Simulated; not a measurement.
Run report: CH5AlCl2O, geometry relaxation (part 1 of 2)

System: CH5AlCl2O.
Method: RKS PBE0-D4/def2-TZVP.

The geometry is a transition state displaced along its imaginary mode. The reaction was set up to form Al1–O6 and H2–H5 and to break Al1–H2 and H5–O6 (atoms counted from 1 in the order of the input); sticks are drawn by distance alone. Figures and captions count atoms from 1; the log counts them from 0 in places.

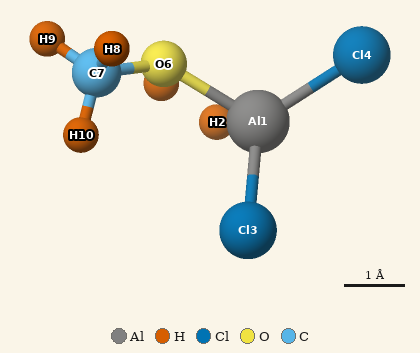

**Figure 1.** The starting structure (ball-and-stick view, seen at a tilt; atoms are numbered from 1 in the order of the input). Sticks mark near contacts. Bond lengths as drawn: Al–Cl 2.08 to 2.11 Å, Al–H 1.65 Å, Al–O 1.87 Å, C–H 1.09 Å, C–O 1.45 Å and H–O 0.90 Å.

**Key numbers**

| quantity | value |
| --- | --- |
| outcome | converged |
| total energy | −34799.8443 eV |
| mean-field energy | −34799.6309 eV |
| dispersion energy | −0.2134 eV |
| SCF solution under orbital rotations | stable |
| largest force (length of the vector) at the end | 0.003 eV/Å |
| dipole moment | 5.78 D |
| hardware | 8 threads of Arm Neoverse V1, 23 GiB of memory available, shared host |
| wall time | 48 s (CPU time 5.6 min) |
| peak memory | 0.62 GiB |

**Input**
```yaml
crystal:
  periodic: [false, false, false]
  atoms:
    - {symbol: Al, position_ang: [-1.477053, 0.325995, -0.177960]}
    - {symbol: H, position_ang: [-1.654610, -1.071666, 0.679645]}
    - {symbol: Cl, position_ang: [-1.352598, 0.027396, -2.260889]}
    - {symbol: Cl, position_ang: [-2.513976, 1.968885, 0.576008]}
    - {symbol: H, position_ang: [-0.286289, -0.733009, 0.803565]}
    - {symbol: O, position_ang: [0.187612, 0.001697, 0.609415]}
    - {symbol: C, position_ang: [1.522147, -0.116343, 0.043627]}
    - {symbol: H, position_ang: [1.914777, 0.880088, -0.179842]}
    - {symbol: H, position_ang: [2.164162, -0.586614, 0.783376]}
    - {symbol: H, position_ang: [1.495927, -0.696529, -0.876844]}
basis:
  gaussian: {orbitals: def2-TZVP}
hamiltonian: {xc: pbe0, dispersion: d4}
relax: {f_tol: 0.005, max_steps: 200}
```

Command:
```bash
dft run in.yaml --threads 8 --pin off --events-out ev --progress --plain --max-ram 19148MiB
```

**What the program printed**
```
Functional definition: PBE0
  name "PBE0"
  cite "Adamo & Barone, J. Chem. Phys. 110, 6158 (1999) doi:10.1063/1.478522"
  cite "Perdew, Burke & Ernzerhof, Phys. Rev. Lett. 77, 3865 (1996) doi:10.1103/PhysRevLett.77.3865"
  parent pbe
  parameter a = 0.25
  parameter kappa = 0.804
  parameter beta = 0.06672455060314922
  exchange = (1 - a)*pbe_x(kappa = kappa, mu = beta*pi^2/3) + a*exact_x
  correlation = pbe_c(beta = beta)
1366 factors; their error is unknown
mean field evaluation 1: about -34794.6763 eV, gradient 4.7e1 eV
mean field evaluation 2: about -34792.9714 eV, gradient 5.7e1 eV
mean field evaluation 4: about -34798.6296 eV, gradient 2.2e0 eV
mean field evaluation 8: about -34798.6391 eV, gradient 3.0e-2 eV
mean field evaluation 16: about -34798.7221 eV, gradient 9.2e-5 eV
mean field -34798.72209042 eV, -1278.8294494020 hartree, gradient 1.9e-5 eV, S^2 0.000000; 0 other end points of the search recorded, 0 dependent functions left out
the calculation of the forces begins
reference -34798.72212337 eV, -1278.8294506127 hartree; 33, 33 occupied and 170, 170 virtual orbitals, 1366 factors
relax step   1: F+E_penalty+E_count = -34798.92285968 eV  Δ(F+E_penalty+E_count) = +0.000e0 eV  max|allowed force component| = 5.735e0 eV/Å  Δτ_max = 0.0000 Å  (28 SCF iters, accepted)
these checks for a lower state are left out or cut short: starts, cluster_reference, orbital_swaps, neighbouring_geometries, increment
1366 factors; their error is unknown
mean field -34799.24024882 eV, -1278.8484913721 hartree, gradient 2.2e-5 eV, S^2 0.000000; 0 other end points of the search recorded, 0 dependent functions left out
[... from here on the field's lines of each further geometry are left out, up to the last ...]
relax step   2: F+E_penalty+E_count = -34799.44046885 eV  Δ(F+E_penalty+E_count) = -5.176e-1 eV  max|allowed force component| = 1.025e0 eV/Å  Δτ_max = 0.1966 Å  (29 SCF iters, accepted)
relax step   3: F+E_penalty+E_count = -34799.56864657 eV  Δ(F+E_penalty+E_count) = -1.282e-1 eV  max|allowed force component| = 9.392e-1 eV/Å  Δτ_max = 0.1333 Å  (29 SCF iters, accepted)
relax step   4: F+E_penalty+E_count = -34799.66087166 eV  Δ(F+E_penalty+E_count) = -9.223e-2 eV  max|allowed force component| = 1.513e0 eV/Å  Δτ_max = 0.1449 Å  (28 SCF iters, accepted)
relax step   5: F+E_penalty+E_count = -34799.73531764 eV  Δ(F+E_penalty+E_count) = -7.445e-2 eV  max|allowed force component| = 1.479e0 eV/Å  Δτ_max = 0.1949 Å  (29 SCF iters, accepted)
relax step   6: F+E_penalty+E_count = -34799.79228041 eV  Δ(F+E_penalty+E_count) = -5.696e-2 eV  max|allowed force component| = 3.525e-1 eV/Å  Δτ_max = 0.2000 Å  (28 SCF iters, accepted)
relax step   7: F+E_penalty+E_count = -34799.81835622 eV  Δ(F+E_penalty+E_count) = -2.608e-2 eV  max|allowed force component| = 2.039e-1 eV/Å  Δτ_max = 0.1620 Å  (28 SCF iters, accepted)
relax step   8: F+E_penalty+E_count = -34799.82793224 eV  Δ(F+E_penalty+E_count) = -9.576e-3 eV  max|allowed force component| = 7.394e-2 eV/Å  Δτ_max = 0.1042 Å  (30 SCF iters, accepted)
relax step   9: F+E_penalty+E_count = -34799.83297365 eV  Δ(F+E_penalty+E_count) = -5.041e-3 eV  max|allowed force component| = 3.789e-1 eV/Å  Δτ_max = 0.1996 Å  (28 SCF iters, accepted)
relax step  10: F+E_penalty+E_count = -34799.83756800 eV  Δ(F+E_penalty+E_count) = -4.594e-3 eV  max|allowed force component| = 1.706e-1 eV/Å  Δτ_max = 0.0530 Å  (31 SCF iters, accepted)
relax step  11: F+E_penalty+E_count = -34799.84141295 eV  Δ(F+E_penalty+E_count) = -3.845e-3 eV  max|allowed force component| = 1.254e-1 eV/Å  Δτ_max = 0.0595 Å  (30 SCF iters, accepted)
relax step  12: F+E_penalty+E_count = -34799.84167659 eV  Δ(F+E_penalty+E_count) = -2.636e-4 eV  max|allowed force component| = 5.713e-2 eV/Å  Δτ_max = 0.0378 Å  (30 SCF iters, accepted)
relax step  13: F+E_penalty+E_count = -34799.84334110 eV  Δ(F+E_penalty+E_count) = -1.665e-3 eV  max|allowed force component| = 4.362e-2 eV/Å  Δτ_max = 0.0499 Å  (30 SCF iters, accepted)
relax step  14: F+E_penalty+E_count = -34799.84379209 eV  Δ(F+E_penalty+E_count) = -4.510e-4 eV  max|allowed force component| = 3.652e-2 eV/Å  Δτ_max = 0.0308 Å  (31 SCF iters, accepted)
relax step  15: F+E_penalty+E_count = -34799.84404322 eV  Δ(F+E_penalty+E_count) = -2.511e-4 eV  max|allowed force component| = 3.628e-2 eV/Å  Δτ_max = 0.0317 Å  (31 SCF iters, accepted)
relax step  16: F+E_penalty+E_count = -34799.84420895 eV  Δ(F+E_penalty+E_count) = -1.657e-4 eV  max|allowed force component| = 1.958e-2 eV/Å  Δτ_max = 0.0238 Å  (31 SCF iters, accepted)
relax step  17: F+E_penalty+E_count = -34799.84427261 eV  Δ(F+E_penalty+E_count) = -6.366e-5 eV  max|allowed force component| = 6.260e-3 eV/Å  Δτ_max = 0.0134 Å  (31 SCF iters, accepted)
relax step  18: F+E_penalty+E_count = -34799.84428843 eV  Δ(F+E_penalty+E_count) = -1.582e-5 eV  max|allowed force component| = 6.309e-3 eV/Å  Δτ_max = 0.0053 Å  (32 SCF iters, accepted)
the calculation of the forces begins
reference -34799.63090735 eV, -1278.8628478081 hartree; 33, 33 occupied and 170, 170 virtual orbitals, 1366 factors
relax step  19: F+E_penalty+E_count = -34799.84429684 eV  Δ(F+E_penalty+E_count) = -8.415e-6 eV  max|allowed force component| = 3.281e-3 eV/Å  Δτ_max = 0.0013 Å  (33 SCF iters, accepted)
1366 factors; their error is unknown
mean field evaluation 160: about -34799.6307 eV, gradient 3.5e-1 eV
```

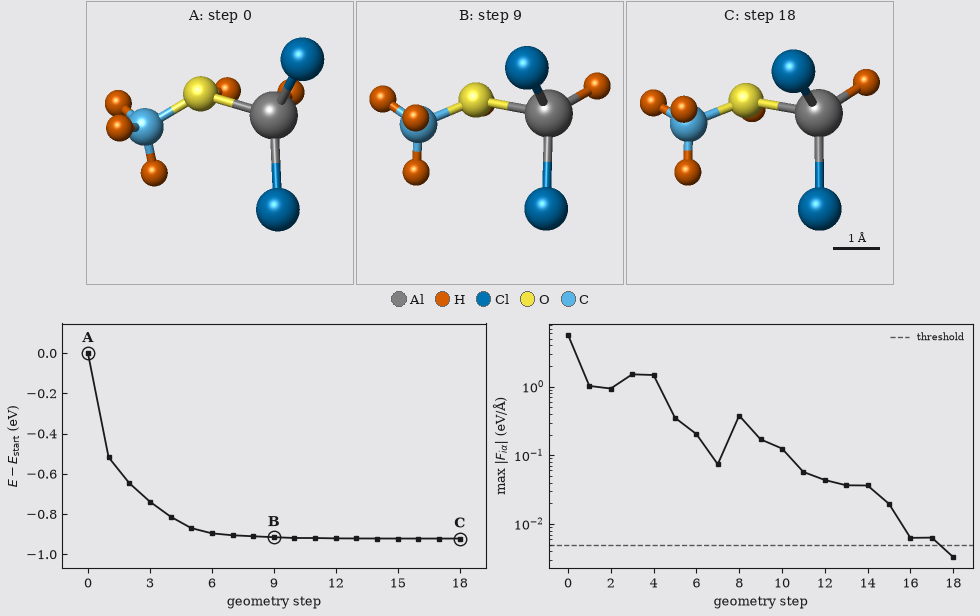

**Figure 2.** Frames of the relaxation (ball-and-stick view, seen at a tilt) above the curves, on which the letters mark them (the first geometry is step 0 here and step 1 in the log).

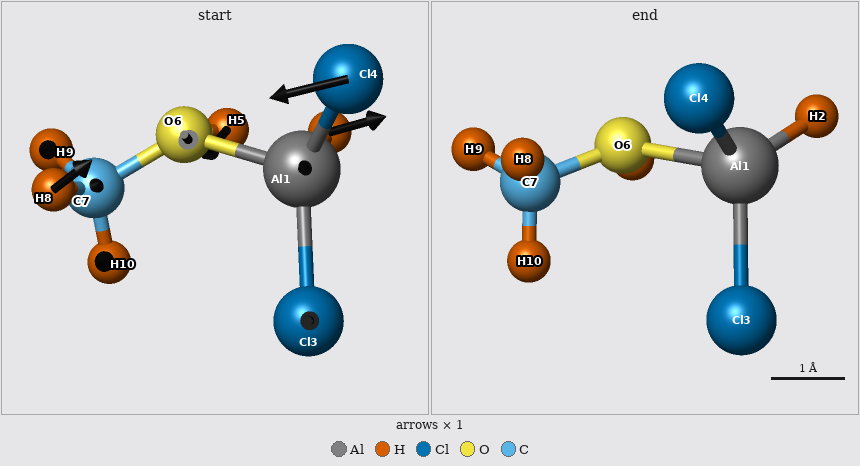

**Figure 3.** Before (left) and after (right) the relaxation, at one scale (ball-and-stick view, seen at a tilt). The black arrows give the displacements, at true length. The largest move after the best rigid fit is that of Cl4, 1.12 Å. By element the largest moves are Cl 1.12 Å, H 0.90 Å, O 0.48 Å, Al 0.23 Å, C 0.22 Å. Among the contacts that change: Al1–H2 1.649 → 1.575 Å, Al1–O6 1.870 → 1.942 Å, H5–O6 0.896 → 0.964 Å, Al1–Cl4 2.084 → 2.119 Å. Among the angles that change: Al1–O6–H5 76.3° → 112.4°, H2–Al1–O6 74.3° → 99.9°, Cl4–Al1–O6 115.3° → 100.2°. The energy falls by 0.921 eV in 18 geometry steps. The largest force component goes from 5.7 to 0.0033 eV/Å. (Atoms are counted from 1 in the order of the input.)

```
mean field -34799.63087445 eV, -1278.8628465989 hartree, gradient 1.3e-5 eV, S^2 0.000000; 1 other end points of the search recorded, 0 dependent functions left out
the calculation of the forces begins
reference -34799.63090735 eV, -1278.8628478081 hartree; 33, 33 occupied and 170, 170 virtual orbitals, 1366 factors
Total energy: -34799.84432975 eV, -1278.8706909366 hartree
Atom 0 at    -1.557487     0.104857    -0.129895 Å, force     0.002720    -0.000005     0.000466 eV/Å
Atom 1 at    -2.521124    -0.826233     0.697227 Å, force    -0.000777     0.000154     0.001036 eV/Å
Atom 2 at    -1.278040    -0.383088    -2.183466 Å, force     0.000097     0.000995    -0.001164 eV/Å
Atom 3 at    -1.468472     2.181540     0.281297 Å, force    -0.000162    -0.001366    -0.000504 eV/Å
Atom 4 at     0.219421    -1.418462     0.675542 Å, force    -0.000564    -0.001004     0.002333 eV/Å
Atom 5 at     0.155131    -0.460658     0.590198 Å, force    -0.000309     0.000246    -0.002149 eV/Å
Atom 6 at     1.396793     0.089739     0.100118 Å, force    -0.002045    -0.001047     0.001387 eV/Å
Atom 7 at     1.268370     1.169090     0.104290 Å, force    -0.000415     0.003281     0.000452 eV/Å
Atom 8 at     2.199156    -0.195540     0.778708 Å, force     0.001632    -0.000562     0.001368 eV/Å
Atom 9 at     1.586352    -0.261347    -0.913917 Å, force    -0.000176    -0.000692    -0.003226 eV/Å
Dipole moment:     0.988694    -0.545358     0.414471 e Å
```

**Trajectory as extended XYZ (Å, eV, eV/Å), 19 frames, from step=1 to step=19**
```
10
Properties=species:S:1:pos:R:3:forces:R:3 step=1 energy=-34798.92286
Al   -1.4771    0.3260   -0.1780   -0.9610  -0.4715  -0.0995
H    -1.6546   -1.0717    0.6796   -0.9205   0.0877  -0.3149
Cl   -1.3526    0.0274   -2.2609    0.1336   0.1486   0.0174
Cl   -2.5140    1.9689    0.5760    0.0458   0.2642  -0.0221
H    -0.2863   -0.7330    0.8036   -1.6981  -5.4461   1.7341
O     0.1876    0.0017    0.6094    4.0813   5.7346  -1.6793
C     1.5221   -0.1163    0.0436   -0.2119  -0.0815   0.1621
H     1.9148    0.8801   -0.1798   -0.3886  -0.0821   0.1676
H     2.1642   -0.5866    0.7834    0.0080  -0.0766   0.0429
H     1.4959   -0.6965   -0.8768   -0.0886  -0.0774  -0.0083
10
Properties=species:S:1:pos:R:3:forces:R:3 step=2 energy=-34799.44047
Al   -1.4999    0.2773   -0.1532   -0.7525  -0.1477  -0.2126
H    -1.8458   -1.1041    0.6473   -0.0171   0.2593  -0.1505
Cl   -1.3308    0.0480   -2.2448    0.1311   0.0747  -0.0014
Cl   -2.4889    1.9819    0.5612    0.1181   0.1244  -0.0068
H    -0.2133   -0.7725    0.8732    0.5679  -1.0247   0.5546
O     0.2326    0.0423    0.5887    0.0508   0.8713  -0.1763
C     1.5485   -0.1020    0.0277   -0.1439  -0.1424   0.0409
H     1.9107    0.8990   -0.1972   -0.0651  -0.0297   0.0136
H     2.1835   -0.5687    0.7782    0.0697   0.0027  -0.0359
H     1.5035   -0.7014   -0.8810    0.0410   0.0121  -0.0256
10
Properties=species:S:1:pos:R:3:forces:R:3 step=3 energy=-34799.56865
Al   -1.5353    0.2382   -0.1498   -0.3015   0.1887  -0.2640
H    -1.9055   -1.1021    0.6250   -0.1770  -0.0769   0.0281
Cl   -1.2725    0.0771   -2.2436    0.0666   0.0188   0.0300
Cl   -2.4259    2.0160    0.5428    0.1076  -0.0055  -0.0167
H    -0.1403   -0.8415    0.9609    0.9187   0.8066  -0.2501
O     0.2210    0.0204    0.5932   -0.7071  -0.9392   0.5901
C     1.5285   -0.0933    0.0169   -0.0171  -0.0584  -0.0024
H     1.8432    0.9194   -0.2203    0.0458  -0.0172  -0.0403
H     2.1948   -0.5304    0.7607    0.0310   0.0473  -0.0557
H     1.4920   -0.7038   -0.8856    0.0328   0.0359  -0.0190
10
Properties=species:S:1:pos:R:3:forces:R:3 step=4 energy=-34799.66087
Al   -1.5738    0.1944   -0.1467   -0.0609   0.0973  -0.0662
H    -2.0444   -1.1412    0.6129   -0.0564   0.2029  -0.1391
Cl   -1.1874    0.1026   -2.2327   -0.0137  -0.0496   0.0699
Cl   -2.3123    2.0614    0.5186    0.0628  -0.1367  -0.0159
H    -0.0434   -0.9034    1.0406    0.6742   1.3209  -0.5663
O     0.2003   -0.0256    0.6131   -0.5869  -1.5127   0.8130
C     1.5019   -0.0749    0.0055    0.0859   0.0078  -0.0214
H     1.7633    0.9499   -0.2508   -0.0184  -0.0484  -0.0121
H     2.2158   -0.4700    0.7320   -0.0742   0.0785  -0.0591
H     1.4802   -0.6934   -0.8923   -0.0123   0.0400  -0.0028
```
